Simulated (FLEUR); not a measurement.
# Magnetic state of NdAl from several starts, part 3 of 3

Wanted: the moments of NdAl and the energy of each order that was tried.

FLEUR MaX-R8.1; PBE with U = 6.7 eV, J = 0.7 eV on Nd f; all-electron FLAPW, Dirac cores, scalar-relativistic bands.

So far, largest spin moment in the muffin-tin sphere (μB): step 2 (start 1: ferro +) 3.04; step 3 (run 2 (antiferro q=(0,1/2,1/2) +-)) 3.08; step 4 (run 3 (antiferro q=(1/2,1/2,1/2) +-)) 3.07.

**5. A faulty input**

An input with a fault is tried, to see how the program answers.

inp.xml

```
<?xml version="1.0" encoding="UTF-8" standalone="no"?>
<fleurInput fleurInputVersion="0.39">
   <comment>
      NdAl
   </comment>
   <calculationSetup>
      <cutoffs Kmax="3.6" Gmax="10.8" GmaxXC="10.8" numbands="0"/>
      <scfLoop itmax="75" minDistance="0.0001" maxIterBroyd="15" imix="straight" alpha="0.003" precondParam="0.0" spinf="2.0" sdNocoIR="T"/>
      <coreElectrons ctail="T" frcor="F" kcrel="0" coretail_lmax="0"/>
      <xcFunctional name="pbe" relativisticCorrections="F"/>
      <magnetism jspins="2"/>
      <soc l_soc="F" theta="0.0" phi="0.0" spav="F"/>
      <expertModes spex="0" secvar="F"/>
      <geometryOptimization l_f="F" forcealpha="1.0" forcemix="BFGS" epsdisp="0.00001" epsforce="0.00001"/>
      <ldaU l_linMix="F" mixParam="0.05" spinf="1.0"/>
   </calculationSetup>
   <cell>
      <bzIntegration valenceElectrons="17.0" mode="hist" fermiSmearingEnergy="0.00183747">
         <kPointListSelection listName="default-1"/>
         <xi:include xmlns:xi="http://www.w3.org/2001/XInclude" href="kpts.xml"> </xi:include>
      </bzIntegration>
      <xi:include xmlns:xi="http://www.w3.org/2001/XInclude" href="sym.xml"> </xi:include>
      <bulkLattice scale="1.0">
         <bravaisMatrix>
            <row-1>    7.0486784447580000     0.0000000000000000     0.0000000000000000</row-1>
            <row-2>    0.0000000000000000     7.0486784447580000     0.0000000000000000</row-2>
            <row-3>    0.0000000000000000     0.0000000000000000     7.0486784447580000</row-3>
         </bravaisMatrix>
      </bulkLattice>
   </cell>
   <atomSpecies>
      <species name="Neodymium 3.001" element="Nd" atomicNumber="60">
         <mtSphere radius="2.8" gridPoints="925" logIncrement="0.014"/>
         <atomicCutoffs lmax="10" lnonsphr="8"/>
         <electronConfig flipSpins="F">
            <coreConfig>(1s1/2) (2s1/2) (2p1/2) (2p3/2) (3s1/2) (3p1/2) (3p3/2) (4s1/2) (3d3/2) (3d5/2) (4p1/2) (4p3/2) (4d3/2) (4d5/2)</coreConfig>
            <valenceConfig>(5s1/2) (5p1/2) (5p3/2) (6s1/2) (4f5/2) (4f7/2)</valenceConfig>
            <stateOccupation state="(4f5/2)" spinUp="1.2147857142857" spinDown="0.4995"/>
            <stateOccupation state="(4f7/2)" spinUp="2.2857142857143" spinDown="0.0"/>
         </electronConfig>
         <energyParameters s="6" p="6" d="5" f="4"/>
         <ldaU l="3" U="6.7" J="0.7" l_amf="F"/>
         <lo type="SCLO" l="0" n="5" eDeriv="0"/>
         <lo type="SCLO" l="1" n="5" eDeriv="0"/>
      </species>
      <species name="Aluminum (Al)" element="Al" atomicNumber="13">
         <mtSphere radius="2.8" gridPoints="925" logIncrement="0.013"/>
         <atomicCutoffs lmax="10" lnonsphr="8"/>
         <electronConfig flipSpins="F">
            <coreConfig>(1s1/2) (2s1/2) (2p1/2) (2p3/2)</coreConfig>
            <valenceConfig>(3s1/2) (3p1/2) (3p3/2)</valenceConfig>
            <stateOccupation state="(3p1/2)" spinUp="0.166667" spinDown="0.166667"/>
            <stateOccupation state="(3p3/2)" spinUp="0.333333" spinDown="0.333333"/>
         </electronConfig>
         <energyParameters s="3" p="3" d="3" f="4"/>
      </species>
   </atomSpecies>
   <atomGroups>
      <atomGroup species="Neodymium 3.001">
         <relPos label="                   1">1.000/2.000 1.000/2.000 1.000/2.000</relPos>
         <force calculate="T" relaxXYZ="TTT"/>
      </atomGroup>
      <atomGroup species="Aluminum (Al)">
         <relPos label="                   2">.0000000000 .0000000000 .0000000000</relPos>
         <force calculate="T" relaxXYZ="TTT"/>
      </atomGroup>
   </atomGroups>
   <output dos="F" band="F" slice="F">
      <bandDOS minEnergy="-.5*Htr" maxEnergy="0.5*Htr" sigma="0.015" storeEVData="T"/>
      <plotting iplot="0" polar="F">
         <plot TwoD="T" vec1="  1.0  0.0  0.0" vec2="  0.0  1.0  0.0" vec3="  0.0  0.0  1.0" zero="  0.0  0.0  0.0" file="plot"/>
      </plotting>
      <moessbauerParams electricFieldGradient="F" isomerShift="F" coreHyperfine="F" valenceHyperfine="F"/>
   </output>
</fleurInput>
```

crystal.txt

```
NdAl
&input film=F cartesian=F /
3.73000000000  0.00000000000  0.00000000000
0.00000000000  3.73000000000  0.00000000000
0.00000000000  0.00000000000  3.73000000000
1.8897261246
1.0 1.0 1.0

2
60 0.50000000000  0.50000000000  0.50000000000 : 3.001
13 0.00000000000  0.00000000000  0.00000000000

&kpt div1=6 div2=6 div3=6 gamma=T /
```

Started as:

```
OMP_NUM_THREADS=1 inpgen -f crystal.txt > inpgen.log  # inp.xml is then edited as shown
OMP_NUM_THREADS=1 mpirun -n 4 fleur_MPI > fleur.log
```

What it wrote:

```text
[banner, memory and clock lines left out]
Welcome to FLEUR        (www.flapw.de)
      MaX-Release 8.1          (www.max-centre.eu)

 ========== k-point set info ==========
 Selected k-point list: default-1
 k-point list type: mesh
 6 x 6 x 6
 Number of k points: 20

 [... set-up left out ...]
 Reset of history
 Iteration:     1   Distance:      32.83613066 me/bohr^3
 Invalid elements in DFT+U matrix after mixing:
 Reset of history
 Iteration:     2   Distance:      32.63560476 me/bohr^3
 Invalid elements in DFT+U matrix after mixing:
 Reset of history
 Iteration:     3   Distance:      32.44359778 me/bohr^3
 Invalid elements in DFT+U matrix after mixing:
 Reset of history
 Iteration:     4   Distance:      32.25784468 me/bohr^3
 Invalid elements in DFT+U matrix after mixing:
 Reset of history
 Iteration:     5   Distance:      32.07679851 me/bohr^3
 Invalid elements in DFT+U matrix after mixing:
 Reset of history
 Iteration:     6   Distance:      31.89945686 me/bohr^3
 Invalid elements in DFT+U matrix after mixing:
 Reset of history
 Iteration:     7   Distance:      31.72526662 me/bohr^3
 Invalid elements in DFT+U matrix after mixing:
 Reset of history
 Iteration:     8   Distance:      31.55385575 me/bohr^3
 Invalid elements in DFT+U matrix after mixing:
[... lines left out ...]
[... 55 iterations left out ...]
[... lines left out ...]
 Invalid elements in DFT+U matrix after mixing:
 Reset of history
 Iteration:    70   Distance:      27.10359418 me/bohr^3
 Invalid elements in DFT+U matrix after mixing:
 Reset of history
 Iteration:    71   Distance:      27.08044815 me/bohr^3
 Invalid elements in DFT+U matrix after mixing:
 Reset of history
 Iteration:    72   Distance:      27.05710352 me/bohr^3
 Invalid elements in DFT+U matrix after mixing:
 Reset of history
 Iteration:    73   Distance:      27.03356443 me/bohr^3
 Invalid elements in DFT+U matrix after mixing:
 Reset of history
 Iteration:    74   Distance:      27.00983495 me/bohr^3
 Invalid elements in DFT+U matrix after mixing:
 Reset of history
 Iteration:    75   Distance:      26.98591929 me/bohr^3

 ********************************************************************
 Run finished successfully
 Stop message:
   all done
 ********************************************************************

--- out.xml (last complete iteration) ---
<iteration numberForCurrentRun="   75" overallNumber="   75">
         [... left out ...]
         <bandgap value="0.0483621865" units="eV"/>
         <sumValenceSingleParticleEnergies value="-2.6742025156" units="Htr"/>
         <FermiEnergy value="0.2909604602" units="Htr"/>
         [... left out ...]
         <magneticMomentsInMTSpheres units="muBohr">
            <globalMagMoment atomType="1" vec="0.00000   0.00000   3.01994"/>
            <globalMagMoment atomType="2" vec="0.00000   0.00000  -0.02430"/>
         </magneticMomentsInMTSpheres>
         [... left out ...]
         <totalEnergy value="    -9872.9057955418" units="Htr">
            <sumOfEigenvalues value="    -6068.6026278730">
               <coreElectrons value="-6065.9284253574"/>
               <valenceElectrons value="-2.6742025156"/>
            </sumOfEigenvalues>
         [... left out ...]
            <freeEnergy value="-9872.9060051259"/>
            <extrapolationTo0K value="-9872.9059003338"/>
         </totalEnergy>
         [... left out ...]
         <ldaUDensityMatrixConvergence>
            <distance spin="1" distance="0.074503"/>
            <distance spin="2" distance="0.030493"/>
         </ldaUDensityMatrixConvergence>
         <densityConvergence units="me/bohr^3">
            <chargeDensity spin="1" distance="24.4059174945"/>
            <chargeDensity spin="2" distance="5.7735116354"/>
            <overallChargeDensity distance="23.0157478855"/>
            <spinDensity distance="26.9859192910"/>
         </densityConvergence>
      </iteration>
```

Run time: 68 s. Hardware: 4 MPI ranks of Intel Xeon Platinum 8259CL at 2.50GHz (Skylake/Cascade Lake), shared host; peak memory 0.27 GiB.

The run stopped without converging, so none of its numbers is a property of the system.

The fault in the input: linear mixing far too weak.

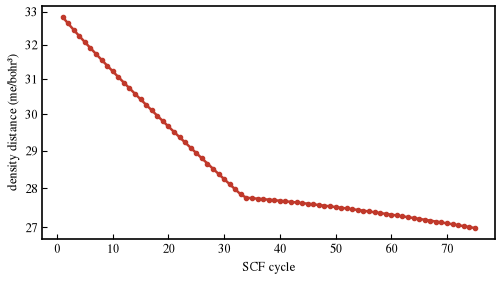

Distance of input and output densities by cycle.

After 75 cycles the density distance stands at 27 me/bohr³, falling at every cycle, but slowly.

Each cycle moves so little that the limit comes first; a mixer with history is the cure.

**6. Energies of the orders**

Free energies are divided by the number of seeded atoms, so that cells of unlike size compare. Wavevectors q in the names are fractions of the primitive cell's reciprocal vectors.

Orders:

| start | final state | typed order kept | energy over the lowest (meV a seeded atom) | largest sphere moment (μB) | net moment (μB a primitive cell) | mesh matched | CPU time (s) |
| --- | --- | --- | --- | --- | --- | --- | --- |
| ferro + | ferromagnetic | yes | 4.881 | 3.036 | 3.043 | yes | 102.3 |
| antiferro q=(0,1/2,1/2) +- | antiferromagnetic | yes | 0 | 3.084 | 0 | yes | 415.8 |
| antiferro q=(1/2,1/2,1/2) +- | antiferromagnetic | yes | 0.1558 | 3.066 | 0 | yes | 299.2 |

**7. Spin–orbit coupling, moments along [001]**

Spin–orbit coupling ties the spins to the lattice and lets orbital moments form.

A new self-consistent run of the start antiferro q=(0,1/2,1/2) +-, with the moments along z. Here n_mmp_mat seeds f states of whole m by Hund's three rules. The k list default-1 (kpts.xml, not shown) is a Γ-centred 6×3×6 mesh.

inp.xml

```
<?xml version="1.0" encoding="UTF-8" standalone="no"?>
<fleurInput fleurInputVersion="0.39">
   <comment>
      NdAl
   </comment>
   <calculationSetup>
      <cutoffs Kmax="3.6" Gmax="10.8" GmaxXC="10.8" numbands="114"/>
      <scfLoop itmax="130" minDistance="0.0001" maxIterBroyd="15" imix="Anderson" alpha="0.05" precondParam="0.0" spinf="2.0" sdNocoIR="T"/>
      <coreElectrons ctail="T" frcor="F" kcrel="0" coretail_lmax="0"/>
      <xcFunctional name="pbe" relativisticCorrections="F"/>
      <magnetism jspins="2"/>
      <soc l_soc="T" theta="0.0" phi="0.0" spav="F"/>
      <expertModes spex="0" secvar="F"/>
      <geometryOptimization l_f="F" forcealpha="1.0" forcemix="BFGS" epsdisp="0.00001" epsforce="0.00001"/>
      <ldaU l_linMix="F" mixParam="0.05" spinf="1.0"/>
   </calculationSetup>
   <cell>
      <bzIntegration valenceElectrons="34.0" mode="hist" fermiSmearingEnergy="0.00183747">
         <kPointListSelection listName="default-1"/>
         <xi:include xmlns:xi="http://www.w3.org/2001/XInclude" href="kpts.xml"> </xi:include>
      </bzIntegration>
      <xi:include xmlns:xi="http://www.w3.org/2001/XInclude" href="sym.xml"> </xi:include>
      <bulkLattice scale="1.0">
         <bravaisMatrix>
            <row-1>    7.0486784447580000     0.0000000000000000     0.0000000000000000</row-1>
            <row-2>    0.0000000000000000    14.0973568895160000     0.0000000000000000</row-2>
            <row-3>    0.0000000000000000     7.0486784447580000     7.0486784447580000</row-3>
         </bravaisMatrix>
      </bulkLattice>
   </cell>
   <atomSpecies>
      <species name="Neodymium 3.001" element="Nd" atomicNumber="60">
         <mtSphere radius="2.8" gridPoints="925" logIncrement="0.014"/>
         <atomicCutoffs lmax="10" lnonsphr="8"/>
         <electronConfig flipSpins="F">
            <coreConfig>(1s1/2) (2s1/2) (2p1/2) (2p3/2) (3s1/2) (3p1/2) (3p3/2) (4s1/2) (3d3/2) (3d5/2) (4p1/2) (4p3/2) (4d3/2) (4d5/2)</coreConfig>
            <valenceConfig>(5s1/2) (5p1/2) (5p3/2) (6s1/2) (4f5/2) (4f7/2)</valenceConfig>
            <stateOccupation state="(4f5/2)" spinUp="1.2147857142857" spinDown="0.4995"/>
            <stateOccupation state="(4f7/2)" spinUp="2.2857142857143" spinDown="0.0"/>
         </electronConfig>
         <energyParameters s="6" p="6" d="5" f="4"/>
         <ldaU l="3" U="6.7" J="0.7" l_amf="F"/>
         <lo type="SCLO" l="0" n="5" eDeriv="0"/>
         <lo type="SCLO" l="1" n="5" eDeriv="0"/>
      </species>
      <species name="Neodymium -3.001" element="Nd" atomicNumber="60">
         <mtSphere radius="2.8" gridPoints="925" logIncrement="0.014"/>
         <atomicCutoffs lmax="10" lnonsphr="8"/>
         <electronConfig flipSpins="F">
            <coreConfig>(1s1/2) (2s1/2) (2p1/2) (2p3/2) (3s1/2) (3p1/2) (3p3/2) (4s1/2) (3d3/2) (3d5/2) (4p1/2) (4p3/2) (4d3/2) (4d5/2)</coreConfig>
            <valenceConfig>(5s1/2) (5p1/2) (5p3/2) (6s1/2) (4f5/2) (4f7/2)</valenceConfig>
            <stateOccupation state="(4f5/2)" spinUp="0.4995" spinDown="1.2147857142857"/>
            <stateOccupation state="(4f7/2)" spinUp="0.0" spinDown="2.2857142857143"/>
         </electronConfig>
         <energyParameters s="6" p="6" d="5" f="4"/>
         <ldaU l="3" U="6.7" J="0.7" l_amf="F"/>
         <lo type="SCLO" l="0" n="5" eDeriv="0"/>
         <lo type="SCLO" l="1" n="5" eDeriv="0"/>
      </species>
      <species name="Aluminum (Al)" element="Al" atomicNumber="13">
         <mtSphere radius="2.8" gridPoints="925" logIncrement="0.013"/>
         <atomicCutoffs lmax="10" lnonsphr="8"/>
         <electronConfig flipSpins="F">
            <coreConfig>(1s1/2) (2s1/2) (2p1/2) (2p3/2)</coreConfig>
            <valenceConfig>(3s1/2) (3p1/2) (3p3/2)</valenceConfig>
            <stateOccupation state="(3p1/2)" spinUp="0.166667" spinDown="0.166667"/>
            <stateOccupation state="(3p3/2)" spinUp="0.333333" spinDown="0.333333"/>
         </electronConfig>
         <energyParameters s="3" p="3" d="3" f="4"/>
      </species>
   </atomSpecies>
   <atomGroups>
      <atomGroup species="Neodymium 3.001">
         <relPos label="                   1">1.000/2.000 .0000000000 1.000/2.000</relPos>
         <force calculate="T" relaxXYZ="TTT"/>
      </atomGroup>
      <atomGroup species="Neodymium -3.001">
         <relPos label="                   2">1.000/2.000 1.000/2.000 1.000/2.000</relPos>
         <force calculate="T" relaxXYZ="TTT"/>
      </atomGroup>
      <atomGroup species="Aluminum (Al)">
         <relPos label="                   3">.0000000000 .0000000000 .0000000000</relPos>
         <relPos label="                   4">.0000000000 1.000/2.000 .0000000000</relPos>
         <force calculate="T" relaxXYZ="TTT"/>
      </atomGroup>
   </atomGroups>
   <output dos="F" band="F" slice="F">
      <bandDOS minEnergy="-.5*Htr" maxEnergy="0.5*Htr" sigma="0.015" storeEVData="T"/>
      <plotting iplot="0" polar="F">
         <plot TwoD="T" vec1="  1.0  0.0  0.0" vec2="  0.0  1.0  0.0" vec3="  0.0  0.0  1.0" zero="  0.0  0.0  0.0" file="plot"/>
      </plotting>
      <moessbauerParams electricFieldGradient="F" isomerShift="F" coreHyperfine="F" valenceHyperfine="F"/>
   </output>
</fleurInput>
```

crystal.txt

```
NdAl
&input film=F cartesian=F /
3.73000000000  0.00000000000  0.00000000000
0.00000000000  7.46000000000  0.00000000000
0.00000000000  3.73000000000  3.73000000000
1.8897261246
1.0 1.0 1.0

4
60 0.50000000000  0.00000000000  0.50000000000 : 3.001
60 0.50000000000  0.50000000000  0.50000000000 : -3.001
13 0.00000000000  0.00000000000  0.00000000000
13 0.00000000000  0.50000000000  0.00000000000

&soc 0.0000000 0.0000000 /
&kpt div1=6 div2=3 div3=6 gamma=T /
```

What it wrote:

```text
[banner, memory and clock lines left out]
Welcome to FLEUR        (www.flapw.de)
      MaX-Release 8.1          (www.max-centre.eu)

 ========== k-point set info ==========
 Selected k-point list: default-1
 k-point list type: mesh
 6 x 3 x 6
 Number of k points: 40

 [... set-up left out ...]
 Iteration:     1   Distance:      21.18735206 me/bohr^3
 Iteration:     2   Distance:      18.00519896 me/bohr^3
 Iteration:     3   Distance:      12.17463481 me/bohr^3
 Iteration:     4   Distance:       9.05677819 me/bohr^3
 Iteration:     5   Distance:       4.17775269 me/bohr^3
 Iteration:     6   Distance:       1.67538073 me/bohr^3
 Iteration:     7   Distance:       0.39066076 me/bohr^3
 Iteration:     8   Distance:       0.32145871 me/bohr^3
 Iteration:     9   Distance:       0.22954040 me/bohr^3
 Iteration:    10   Distance:       0.33399606 me/bohr^3
[... 53 iterations left out ...]
 Iteration:    64   Distance:       0.00016332 me/bohr^3
 Iteration:    65   Distance:       0.00014459 me/bohr^3
 Iteration:    66   Distance:       0.00014517 me/bohr^3
 Iteration:    67   Distance:       0.00014747 me/bohr^3
 Iteration:    68   Distance:       0.00014854 me/bohr^3
 Iteration:    69   Distance:       0.00011065 me/bohr^3
 Iteration:    70   Distance:       0.00011682 me/bohr^3
 Iteration:    71   Distance:       0.00011118 me/bohr^3
 Iteration:    72   Distance:       0.00010475 me/bohr^3
 Iteration:    73   Distance:       0.00007345 me/bohr^3

 ********************************************************************
 Run finished successfully
 Stop message:
   all done
 ********************************************************************

--- out.xml (last complete iteration) ---
<iteration numberForCurrentRun="   73" overallNumber="   73">
         [... left out ...]
         <bandgap value="0.0128816745" units="eV"/>
         <sumValenceSingleParticleEnergies value="-5.8198274196" units="Htr"/>
         <FermiEnergy value="0.3056987967" units="Htr"/>
         [... left out ...]
         <magneticMomentsInMTSpheres units="muBohr">
            <globalMagMoment atomType="1" vec="0.00000   0.00000   3.10542"/>
            <globalMagMoment atomType="2" vec="0.00000   0.00000  -3.10542"/>
            <globalMagMoment atomType="3" vec="0.00000   0.00000   0.00000"/>
         </magneticMomentsInMTSpheres>
         <orbitalMomentsInMTSpheres units="muBohr">
            <globalMagMoment atomType="1" vec="0.00000   0.00000  -5.88408"/>
            <globalMagMoment atomType="2" vec="0.00000   0.00000   5.88408"/>
            <globalMagMoment atomType="3" vec="0.00000   0.00000   0.00000"/>
         </orbitalMomentsInMTSpheres>
         [... left out ...]
         <totalEnergy value="   -19745.8356701588" units="Htr">
            <sumOfEigenvalues value="   -12143.5763053551">
               <coreElectrons value="-12137.7564779355"/>
               <valenceElectrons value="-5.8198274196"/>
            </sumOfEigenvalues>
         [... left out ...]
            <freeEnergy value="-19745.8360182755"/>
            <extrapolationTo0K value="-19745.8358442172"/>
         </totalEnergy>
         [... left out ...]
         <ldaUDensityMatrixConvergence>
            <distance spin="1" distance="0.000008"/>
            <distance spin="2" distance="0.000008"/>
         </ldaUDensityMatrixConvergence>
         <densityConvergence units="me/bohr^3">
            <chargeDensity spin="1" distance="0.0000500422"/>
            <chargeDensity spin="2" distance="0.0000482422"/>
            <overallChargeDensity distance="0.0000734474"/>
            <spinDensity distance="0.0000653341"/>
         </densityConvergence>
      </iteration>
```

Run time: 15 min. Hardware: 4 MPI ranks; peak memory 0.71 GiB.

Spin moment in the muffin-tin sphere by atom:

| atom | spin moment in the muffin-tin sphere (μB) |
| --- | --- |
| Nd1 | 3.11 |
| Nd2 | -3.11 |
| Al3 | 0.00 |
| Al4 | 0.00 |

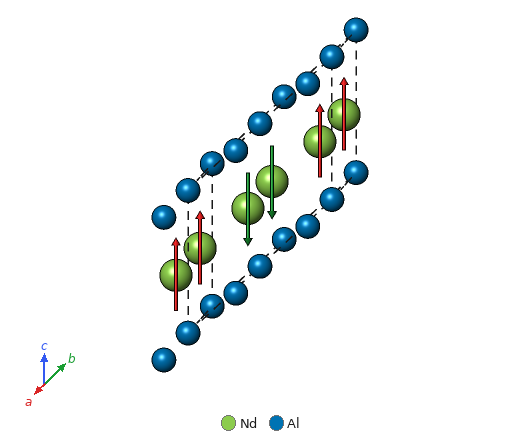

Spin moment in the muffin-tin sphere as arrows, the longest 3.11 μB. Up and down stand for the sign. Arrows give size and sign along the axis of quantisation, drawn up and down the page. The two directions have two colours. 2×1×1 cells are drawn. Some periodic images of atoms are drawn too.

Read from the output:

```
free energy                                                       : -537311.5706 eV
program's band gap on this mesh (in a metal only a level spacing) : 0.01288 eV
magnetization                                                     : 0 μB
final state                                                       : antiferromagnetic
orbital moment along the spin                                     : -5.884 μB
```

Orbital moment in the sphere, along the spin axis by atom:

| atom | orbital moment in the sphere, along the spin axis (μB) |
| --- | --- |
| Nd1 | -5.88 |
| Nd2 | 5.88 |
| Al3 | 0.00 |
| Al4 | 0.00 |

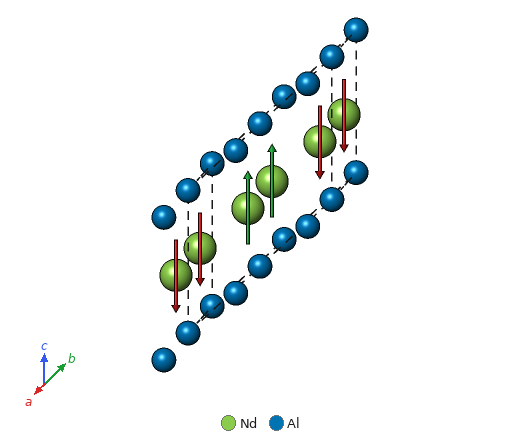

Orbital moment in the sphere, along the spin axis as arrows, the longest 5.88 μB. Up and down stand for the sign. Arrows give size and sign along the axis of quantisation, drawn up and down the page. The two directions have two colours. 2×1×1 cells are drawn. Some periodic images of atoms are drawn too.

**8. Results**

* lowest state found: antiferromagnetic (typed antiferro q=(0,1/2,1/2) +-)
* largest site spin moment: 3.08 μB
* next finished state: antiferromagnetic, 0.156 meV a seeded atom higher
* orbital moment on the atom of largest spin, along its spin (spin–orbit run): -5.88 μB
* spin plus orbital moment: Nd 2.78 μB

**Reading.** The lowest state found is antiferromagnetic, reached from the start antiferro q=(0,1/2,1/2) +-, with moments up to 3.08 μB. The two lowest states lie so close that the mesh, the functional or spin–orbit coupling could swap them. The orbital moment is antiparallel to the spin, as Hund's third rule has it for a shell under half filled. The f shell was seeded by Hund's rules, so the run need not end in the lowest state; crystal-field states that mix several m can carry less. This is the lowest of 3 finished starts, no proof of the ground state. Open f shells have many stationary orbital fillings, so the state need not be the lowest, and spin-only moments miss the orbital part.

[Logs and program files are shortened in this print: banners, set-up blocks, solver, clock and traceback lines can be left out without a mark of their own.]

[Logs are printed without paths, hosts, clocks, repeated set-up lines and the standing remarks that a program may print on its own settings, such as how far it seeks lower states.]

[Hosts, paths, dates, database ids (printed as entryN), source tags and the programs' standing remarks are cut or masked in the printed files.]

[Where a cell is said to come from a database of computed structures, the database is the Materials Project.]
